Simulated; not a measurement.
## Run report: Ta24SeN29 (charge +1), single-point calculation (part 1 of 2)

The run: single-point calculation of Ta24SeN29 (defect cell, 54 atoms in the cell, total charge +1). Method and program: DFT PBE, scalar-relativistic, plane waves, PAW, spin-polarised.

The structure derives from a Materials Project entry.

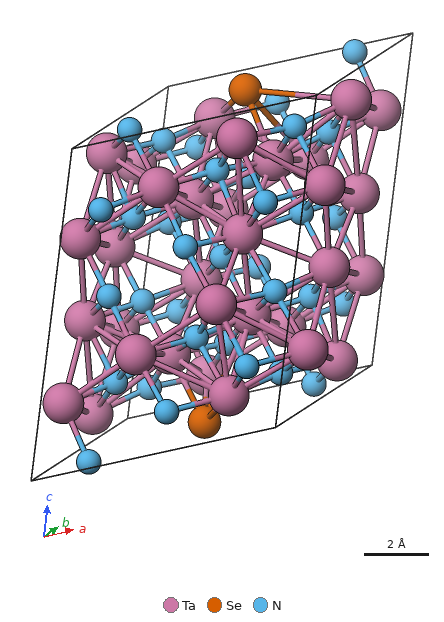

Figure 1. The input geometry (ball-and-stick view of the cell of the calculation, seen slightly off an axis). An atom can appear more than once, as a periodic image.

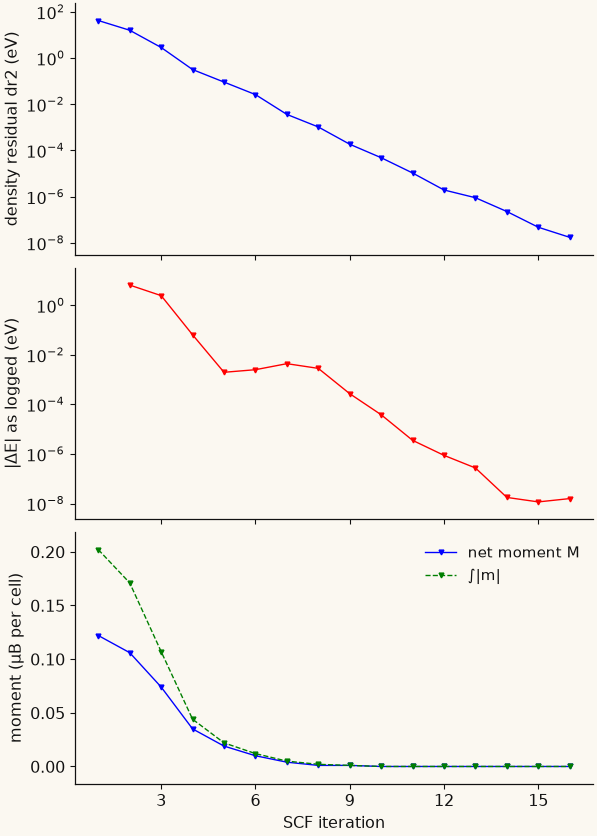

Figure 2. Convergence of the self-consistent field: density residual dr2, size of the energy change and magnetic moment against the SCF iteration. The residual falls at every step. The net moment goes from 0.1 to 0.0 μB per cell, and ∫|m| falls to zero.

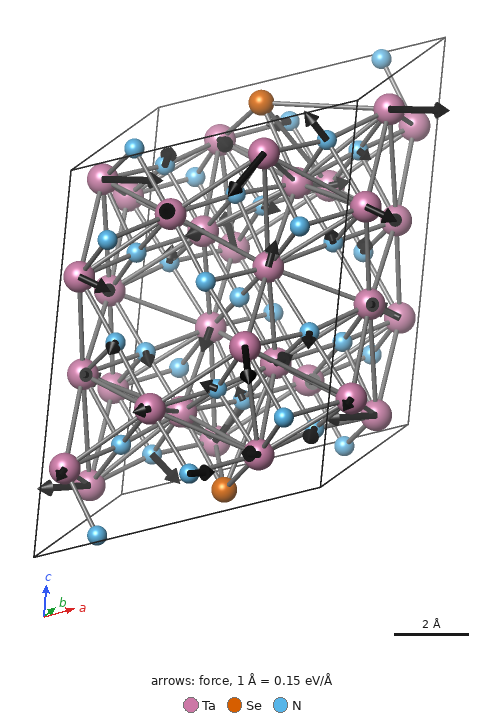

Figure 3. Forces on the atoms as black arrows (ball-and-stick view of the cell of the calculation, seen slightly off an axis); the smallest are left out. The largest act on Ta11 (0.28 eV/Å); Ta16 (0.27 eV/Å); Ta14 (0.26 eV/Å); Ta9, Ta13 (0.24 eV/Å), among others. Atoms are counted from 1 in the order of the input and aren't labelled in the picture. 

The input that produced these results follows, with the program's output.

## Input file
```yaml
crystal:
  lattice:
    - [3.43627, -3.43627, -6.412429]
    - [-3.436271, 3.436271, -6.412429]
    - [6.872541, 6.872541, -4.274953]
  atoms:
    - { symbol: Ta, position: [0.3251125648, 0.5210894036, 0.2327042319], spin: 0.2 }
    - { symbol: Ta, position: [0.3393556227, 0.5267568729, 0.695282044] }
    - { symbol: Ta, position: [0.6741443347, 0.8442827797, 0.1979109784] }
    - { symbol: Ta, position: [0.6748681544, 0.8650659957, 0.6969009323] }
    - { symbol: Ta, position: [0.0233337329, 0.1938708699, 0.1937106987] }
    - { symbol: Ta, position: [0.0098752017, 0.1922029472, 0.6919148862] }
    - { symbol: Ta, position: [0.6997283558, 0.232673815, 0.1011072482], spin: 0.2 }
    - { symbol: Ta, position: [0.6579673492, 0.2736988543, 0.5869636797] }
    - { symbol: Ta, position: [0.9970807507, 0.6078230401, 0.0879262259] }
    - { symbol: Ta, position: [0.9983495441, 0.6197939997, 0.5889251822] }
    - { symbol: Ta, position: [0.3313610841, 0.9454589246, 0.0869265199] }
    - { symbol: Ta, position: [0.3347653803, 0.9390214699, 0.5872527481] }
    - { symbol: Ta, position: [0.6644975259, 0.0612796429, 0.4132568724] }
    - { symbol: Ta, position: [0.6675905883, 0.0548661622, 0.9138387978] }
    - { symbol: Ta, position: [0.001378156, 0.3806766785, 0.4110544256] }
    - { symbol: Ta, position: [0.0020825409, 0.3923691294, 0.9126413286] }
    - { symbol: Ta, position: [0.3408230679, 0.7268531, 0.4139886325] }
    - { symbol: Ta, position: [0.2980330262, 0.7667521709, 0.8998898055], spin: 0.2 }
    - { symbol: Ta, position: [0.9894368173, 0.8080194054, 0.3083349525] }
    - { symbol: Ta, position: [0.9768592798, 0.8061081719, 0.807108184] }
    - { symbol: Ta, position: [0.324200709, 0.1356529022, 0.3031325344] }
    - { symbol: Ta, position: [0.3250823123, 0.1564677518, 0.8026938775] }
    - { symbol: Ta, position: [0.6597359635, 0.4734729404, 0.3056966026] }
    - { symbol: Ta, position: [0.6728935919, 0.4780393883, 0.767666162], spin: 0.2 }
    - { symbol: Se, position: [0.508459062, 0.5090540652, 2.68076e-05], spin: 0.2 }
    - { symbol: "N", position: [0.4994438295, 0.5002704787, 0.5003034791] }
    - { symbol: "N", position: [0.8290514622, 0.8301104934, 0.0023453804] }
    - { symbol: "N", position: [0.8285090449, 0.8361329573, 0.5024888468] }
    - { symbol: "N", position: [0.1692546892, 0.1694339796, -0.0016706783] }
    - { symbol: "N", position: [0.1704400923, 0.1637180811, 0.4978993671] }
    - { symbol: "N", position: [0.1657894359, 0.7580170724, 0.1124493303] }
    - { symbol: "N", position: [0.1583600887, 0.7705107607, 0.6086459349] }
    - { symbol: "N", position: [0.5001686689, 0.0901520757, 0.1111000757] }
    - { symbol: "N", position: [0.4902621119, 0.1002729656, 0.6069688503] }
    - { symbol: "N", position: [0.8338780675, 0.4255564758, 0.1117041196] }
    - { symbol: "N", position: [0.8350895844, 0.4354269193, 0.5916888967] }
    - { symbol: "N", position: [0.5107831654, 0.29193154, 0.2955958556] }
    - { symbol: "N", position: [0.5103783944, 0.2956657926, 0.7985164157] }
    - { symbol: "N", position: [0.8473234766, 0.6215929904, 0.3022462458] }
    - { symbol: "N", position: [0.8373970795, 0.6256455204, 0.7982463031] }
    - { symbol: "N", position: [0.1755648015, 0.9536829042, 0.3025911868] }
    - { symbol: "N", position: [0.1611832295, 0.9767782173, 0.7946019807] }
    - { symbol: "N", position: [0.8383424576, 0.0237988113, 0.205655706] }
    - { symbol: "N", position: [0.8232784478, 0.0462506856, 0.6985443795] }
    - { symbol: "N", position: [0.1635454525, 0.3748223953, 0.2003571587] }
    - { symbol: "N", position: [0.1516706052, 0.378690888, 0.6981815149] }
    - { symbol: "N", position: [0.4875096894, 0.7050591672, 0.2037007271] }
    - { symbol: "N", position: [0.4882158202, 0.7084034171, 0.7049859156] }
    - { symbol: "N", position: [0.1642801743, 0.5647935855, 0.4086625328] }
    - { symbol: "N", position: [0.1665311925, 0.5729983077, 0.8899135054] }
    - { symbol: "N", position: [0.508811097, 0.9002874958, 0.3933623585] }
    - { symbol: "N", position: [0.498250769, 0.9115238052, 0.8885809964] }
    - { symbol: "N", position: [0.8402443723, 0.2297742303, 0.3922858685] }
    - { symbol: "N", position: [0.8329526038, 0.2422334226, 0.8881071533] }
magnetization:
  spin_polarized: true
total_charge: 1
basis:
  ecutwfc: 420
  fft_grid_basis: typed
kpoints:
  mp_grid: { grid: [2, 2, 1] }
hamiltonian:
  xc: pbe
  pseudopotentials: { kind: paw }
scf:
  occupations: { method: gaussian, width: 0.05 }
output:
  forces: true
  stress: false
  eigenvalues: true
  bader: true
  write_density: true
  volumetric_format: npy
  populations: true
```

Launch command:
```bash
dft run input.yaml --threads 8 --pin off --max-ram 16384MiB --backend cpu --events-out ev --progress --plain --runs-dir out
```

## Log
```
Engine: dft, aarch64-unknown-linux-gnu
Pseudopotentials: kind: paw
Pseudopotential: Ta, paw, valence charge 13, recommended cutoff 420 eV (normal), Ta.paw
Pseudopotential: Se, paw, valence charge 16, recommended cutoff 420 eV (normal), Se.paw
Pseudopotential: N, paw, valence charge 5, recommended cutoff 420 eV (normal), N.paw
Functional definition: PBE
  parameter kappa = 0.804
  parameter beta = 0.06672455060314922
  exchange = pbe_x(kappa = kappa, mu = beta*pi^2/3)
  correlation = pbe_c(beta = beta)
Crystal: 54 atoms, lattice volume = 605.741 Å³
Basis set: ecut = 420 eV, 11849 PW (Γ), exchange–correlation on 108×108×144 points (8 copies of the dense FFT grid, shifted against one another)
Bands: 291, of which v1, the nominal top of the filled ones, is band 236 counted from 1 (235 counted from 0)
Symmetry: 1 space group operations
Space group: P1 (ITA 1), of the structure as read, at distance tolerance 8.5e-5 Å
Magnetic group: BNS 1.1 (UNI 1), of the structure as read, at distance tolerance 8.5e-5 Å
k-points: 4
Non-local potential: Ta, projectors of the file, l = 0: 3, l = 1: 2, l = 2: 2, l = 3: 1
Non-local potential: Se, projectors of the file, l = 0: 2, l = 1: 2, l = 2: 3, l = 3: 1
Non-local potential: N, projectors of the file, l = 0: 2, l = 1: 2, l = 2: 1
PAW form: soft (Blöchl's): semilocal exchange-correlation on the pseudo side does not see the compensation charge
PAW one-centre angular grid: Ta, 590 points (default); XC on 64 Gauss nodes
PAW one-centre angular grid: Se, 590 points (default); XC on 64 Gauss nodes
PAW one-centre angular grid: N, 110 points (default); XC on 64 Gauss nodes
Initial density: superposition of atomic densities (chi_scale 0.1, normalization cell, long waves kept (reshape's long-wave potential 0.03 eV rms))
Starting moments: Σ|m| = 1 μB on 5 of 54 sites
Initial wavefunctions: pseudopotential atomic-orbital guess
Functional: x = pbe(κ = 0.804, μ = 0.2195149727645171), c = pbe(β = 0.06672455060314922)
SCF iter   1: F=—  HF=-255060.682767 eV  |F-HF|=—  |Δ(HF+E_count)|=         —  Δρ=3.80e-2 (↑3.80e-2 ↓3.76e-2)  dr2=4.20e1  dr2_m=2.42e-2  M=0.122 μB ∫|m|=0.202 μB  β_m=0.30  ethr=3.10e-3  ⟨swp⟩=6.2  Hψ=8615  notcnv=0  defer=149
Mixer restart at iter 1: flushing history
preconditioner: auto → Kerker (q_TF=auto, 2.617 Å⁻¹)  [metal: Δε(μ)=0.015 eV  Ē_g=10.090 eV  σ=0.050 eV  W_gap=0.17  n_scr=192 (ndim 8)  ℏωp=24.8 eV  f_vac=0.000  D(μ)=13.50/eV (n_scr^D=84)]
spin=Collinear: Kerker preconditioning applied to the charge; magnetization (m = ρ↑ − ρ↓) channel mixes plain (no charge-response kernel on spin).
SCF iter   2: F=—  HF=-255054.121218 eV  |F-HF|=—  |Δ(HF+E_count)|=    6.56e0  Δρ=2.34e-2 (↑2.34e-2 ↓2.32e-2)  dr2=1.59e1  dr2_m=1.27e-2  M=0.106 μB ∫|m|=0.171 μB  β_m=0.49  ethr=3.10e-3  ⟨swp⟩=2.0  Hψ=3570  notcnv=0  defer=382
SCF iter   3: F=—  HF=-255051.664990 eV  |F-HF|=—  |Δ(HF+E_count)|=    2.46e0  Δρ=9.80e-3 (↑9.77e-3 ↓9.80e-3)  dr2=2.86e0  dr2_m=1.32e-3  M=0.074 μB ∫|m|=0.107 μB  β_m=0.75  ethr=3.10e-3  ⟨swp⟩=2.0  Hψ=3450  notcnv=0  defer=382
SCF iter   4: F=—  HF=-255051.600492 eV  |F-HF|=—  |Δ(HF+E_count)|=   6.45e-2  Δρ=2.32e-3 (↑2.32e-3 ↓2.30e-3)  dr2=3.17e-1  dr2_m=2.67e-5  M=0.035 μB ∫|m|=0.044 μB  β_m=0.87  ethr=6.06e-4  ⟨swp⟩=2.0  Hψ=3218  notcnv=0  defer=390
SCF iter   5: F=—  HF=-255051.598510 eV  |F-HF|=—  |Δ(HF+E_count)|=   1.98e-3  Δρ=1.56e-3 (↑1.56e-3 ↓1.56e-3)  dr2=9.11e-2  dr2_m=3.09e-6  M=0.019 μB ∫|m|=0.022 μB  β_m=0.84  ethr=6.72e-5  ⟨swp⟩=2.0  Hψ=3455  notcnv=0  defer=390
SCF iter   6: F=—  HF=-255051.601031 eV  |F-HF|=—  |Δ(HF+E_count)|=   2.52e-3  Δρ=6.87e-4 (↑6.87e-4 ↓6.84e-4)  dr2=2.62e-2  dr2_m=1.20e-6  M=0.010 μB ∫|m|=0.012 μB  β_m=0.92  ethr=1.93e-5  ⟨swp⟩=2.0  Hψ=3356  notcnv=0  defer=390
SCF iter   7: F=—  HF=-255051.605438 eV  |F-HF|=—  |Δ(HF+E_count)|=   4.41e-3  Δρ=3.24e-4 (↑3.24e-4 ↓3.24e-4)  dr2=3.63e-3  dr2_m=2.10e-7  M=0.004 μB ∫|m|=0.005 μB  β_m=0.96  ethr=5.55e-6  ⟨swp⟩=2.0  Hψ=3302  notcnv=0  defer=390
SCF iter   8: F=—  HF=-255051.608287 eV  |F-HF|=—  |Δ(HF+E_count)|=   2.85e-3  Δρ=1.38e-4 (↑1.37e-4 ↓1.38e-4)  dr2=1.04e-3  dr2_m=2.32e-8  M=0.001 μB ∫|m|=0.002 μB  β_m=0.98  ethr=7.69e-7  ⟨swp⟩=2.0  Hψ=3410  notcnv=0  defer=390
SCF iter   9: F=—  HF=-255051.608558 eV  |F-HF|=—  |Δ(HF+E_count)|=   2.71e-4  Δρ=6.58e-5 (↑6.58e-5 ↓6.58e-5)  dr2=1.86e-4  dr2_m=6.88e-9  M=0.001 μB ∫|m|=0.001 μB  β_m=0.99  ethr=2.20e-7  ⟨swp⟩=2.0  Hψ=3338  notcnv=0  defer=390
SCF iter  10: F=—  HF=-255051.608596 eV  |F-HF|=—  |Δ(HF+E_count)|=   3.83e-5  Δρ=3.89e-5 (↑3.89e-5 ↓3.87e-5)  dr2=4.86e-5  dr2_m=1.28e-9  M=0.000 μB ∫|m|=0.000 μB  β_m=0.91  ethr=3.95e-8  ⟨swp⟩=2.0  Hψ=4028  notcnv=0  defer=390
SCF iter  11: F=—  HF=-255051.608600 eV  |F-HF|=—  |Δ(HF+E_count)|=   3.55e-6  Δρ=1.46e-5 (↑1.46e-5 ↓1.43e-5)  dr2=1.06e-5  dr2_m=4.12e-10  M=0.000 μB ∫|m|=0.000 μB  β_m=0.96  ethr=1.03e-8  ⟨swp⟩=2.0  Hψ=4026  notcnv=0  defer=390
SCF iter  12: F=—  HF=-255051.608601 eV  |F-HF|=—  |Δ(HF+E_count)|=   8.78e-7  Δρ=5.09e-6 (↑5.05e-6 ↓5.09e-6)  dr2=1.95e-6  dr2_m=1.31e-10  M=0.000 μB ∫|m|=0.000 μB  β_m=0.98  ethr=2.24e-9  ⟨swp⟩=2.0  Hψ=3366  notcnv=0  defer=390
SCF iter  13: F=—  HF=-255051.608601 eV  |F-HF|=—  |Δ(HF+E_count)|=   2.72e-7  Δρ=2.92e-6 (↑2.85e-6 ↓2.92e-6)  dr2=9.01e-7  dr2_m=3.46e-11  M=0.000 μB ∫|m|=0.000 μB  β_m=0.99  ethr=4.12e-10  ⟨swp⟩=2.0  Hψ=3190  notcnv=0  defer=390
SCF iter  14: F=—  HF=-255051.608601 eV  |F-HF|=—  |Δ(HF+E_count)|=   1.76e-8  Δρ=2.06e-6 (↑2.06e-6 ↓2.06e-6)  dr2=2.28e-7  dr2_m=7.28e-12  M=0.000 μB ∫|m|=0.000 μB  β_m=0.91  ethr=1.91e-10  ⟨swp⟩=2.0  Hψ=4026  notcnv=0  defer=390
SCF iter  15: F=—  HF=-255051.608601 eV  |F-HF|=—  |Δ(HF+E_count)|=   1.16e-8  Δρ=1.08e-6 (↑1.08e-6 ↓1.07e-6)  dr2=4.76e-8  dr2_m=7.52e-13  M=0.000 μB ∫|m|=0.000 μB  β_m=0.91  ethr=4.84e-11  ⟨swp⟩=2.0  Hψ=4026  notcnv=0  defer=390
SCF iter  16: F=-255051.608601 eV  HF=-255051.608601 eV  |F-HF|=1.19e-8  |Δ(HF+E_count)|=   1.58e-8  Δρ=5.18e-7 (↑5.18e-7 ↓5.17e-7)  dr2=1.74e-8  dr2_m=1.66e-13  M=0.000 μB ∫|m|=0.000 μB  ethr=1.01e-11  ⟨swp⟩=13.6  Hψ=11211  notcnv=0
SCF 1 converged in 16 iterations: F = -255051.608601 eV  dr2 = 1.74e-8
  greatest PAW one-centre occupation: 1.000 electrons in one spin orbital (limit 2), on the Se atom at site 24 (counted from 0), in its partial waves of l = 2
WARN: the starting moments were not kept: the SCF closed with an absolute magnetisation of 5.9e-6 μB, where they sum to 1 μB in size (5 sites). That is at most 0.1 of that sum. Measured as dr2_m measures the in/out step, that magnetisation stands 7.7e-13 eV from none, at or under the dr2_threshold of 1.0e-7 eV: it is no larger than a step whose dr2_m would equal this threshold. The system may hold no moment; this SCF shows only that its start led to no more than that. To try another start: raise the starting moments (crystal.atoms[].spin, magnetization.per_species, magnetization.initial_magnetization, or on a non-collinear deck that types none of these the spinor_matrix: blocks that start its atoms; where the total moment is fixed, keep their sum and leave initial_magnetization as it is; typed ones take the place of any that the run laid by itself, positive ones on a crystal's lanthanoids without a Hubbard term where scf.initial_density.shell_occupations: [] is typed) or, if the notice of its spin-set hold's release reads "site moments contracting" or "site moments show no strong build", lengthen the hold (scf.mixing.spin_hold: { on: { confirm: 4 } }). Each may lead to a state that holds a moment. A second SCF, from the converged charge density, with the starting moments and any scf.initial_density.shell_occupations laid on it anew, would have followed, and was not run: the deck does not ask for one (magnetization.retry_lost_moments is false, the default). To let it run, set magnetization.retry_lost_moments: true and run the deck again, where that key's refused combinations let it; where memory then withholds it, that run's warning says so.
SCF converged after 16 iterations
Magnetization: 0.0000 μB (236.0000 up, 236.0000 down)
Absolute magnetization: 0.0000 μB (∫|ρ↑−ρ↓|, with the PAW one-centre terms)
Spin contamination: 0.0000 ħ² per cell (⟨S²⟩ above its minimum at these occupations)
Per-site moments (μB) at R_I (Å): [(4.375642460474262e-8, 0.8159472080178408), (4.0445915073840064e-8, 0.8666230863359589), (3.265386775767748e-8, 0.8546206119827012), (6.468909601350418e-8, 0.861180595748936), (8.721903902755872e-8, 0.854839206670355), (2.864839944401948e-8, 0.8426550913504685), (3.1162088962542597e-7, 0.8129627339826969), (2.3046926699697784e-8, 0.846978191642), (2.600705302202769e-8, 0.8543827697343169), (3.1234682473537084e-8, 0.8479639142569384), (4.742956202685163e-8, 0.8515875970661376), (8.222447047620873e-8, 0.8581796890893564), (7.94841511021767e-8, 0.8582334129847851), (2.5282760359465353e-8, 0.8517256101157122), (3.690219293938901e-8, 0.848949795958265), (4.495687185410983e-8, 0.8541465663944028), (2.1018421293546426e-8, 0.8466213709623059), (3.1392472743237336e-7, 0.8134808672238554), (3.009803709928484e-8, 0.8428670322929299), (5.497349922741085e-8, 0.8553279270084707), (7.030558211576558e-8, 0.8618051347448534), (4.397947239908627e-8, 0.8548447908846484), (5.289226880402977e-8, 0.8657301518510423), (4.707115339614047e-8, 0.8163087914804072), (-9.046034422372258e-9, 1.012210821738153), (1.2896210163591168e-8, 0.8466213709623059), (2.5952881470712408e-8, 0.8517256101157122), (-1.0505429965077588e-8, 0.8486679144444983), (1.879519062162003e-8, 0.8515875970661376), (-1.4535353349989229e-8, 0.848949795958265), (2.781134046821651e-8, 0.8874293759519768), (7.818423500181894e-10, 0.8605314945364647), (1.029605501195369e-7, 0.8785781517630857), (-2.2242597208411318e-10, 0.8708347994423851), (9.72332392245815e-8, 0.8779079452795917), (6.197785279975893e-8, 0.8163087914804072), (-1.1929008289368494e-8, 0.8689590272339056), (-1.1105256167310692e-8, 0.856128050064867), (5.469117311758553e-8, 0.8845763748204823), (-9.093807311999391e-9, 0.8665077350121313), (6.956071597038724e-8, 0.8715902095913436), (-5.62615788439336e-9, 0.8134808672238554), (-1.2845837689469987e-8, 0.8129627339826969), (7.395698820616715e-8, 0.8721646318915866), (-1.3463686588156428e-8, 0.8655117000356846), (4.850490881512105e-8, 0.8843105885784149), (5.451212648661967e-10, 0.8573271008364919), (-1.2225298316778963e-8, 0.8691742889734616), (5.959054360761806e-8, 0.8159472080178408), (1.1039640871259617e-7, 0.8780394459831725), (-1.4479725121616845e-9, 0.8707373556246553), (8.486529315791286e-8, 0.8790328467025396), (5.512749623237423e-9, 0.862007731382405), (3.079731604781114e-8, 0.8892132477522257)]
Free energy (F): -255051.608601 eV
Harris-Foulkes:  -255051.608601 eV  (|F-HF|=1.19e-8)
Internal energy: -255051.585787 eV  (E = F + TS)
E sigma→0 (E₀):  -255051.597194 eV
Entropy (-TS):   -0.022814 eV (-0.422 meV/atom)
Fermi energy:    18.376411 eV
--- Per-component energies (eV) ---
  E_band       = -2281.107894
  E_kinetic    = 12756.339743
  E_local      = -21108.349193  (includes V_loc(G=0)·N_el)
  E_nonlocal   = 1073.539318
  E_hartree    = 7650.952907
  E_xc         = -7115.911133
  E_vxc        = -7246.449198  (∫ρ·V_xc dr)
  E_paw        = -207128.948153  (= ΣΔE_a)
  E_vpaw       = -3058.098515  (= ΣTr[D̂ρ^β])
  E_aug_tail   = 0.005991  (compensation charges beyond the density's cutoff)
  E_ewald      = -41179.215267
  E_smearing   = -0.022814  (= −TS)
  E_closure    = -0.000000  (closes the sum)
  E_deformation_potential = 25.315876  (in the stress; not in F)
  Σ components = -255051.608601   (vs F -255051.608601, Δ=0.00e0)
```

The run behind this (54 atoms in its input) needed 3.8 min of wall time on 8 threads of Arm Neoverse N1, with a peak memory of 5.2 GiB. The host was shared, and the program was a development build.
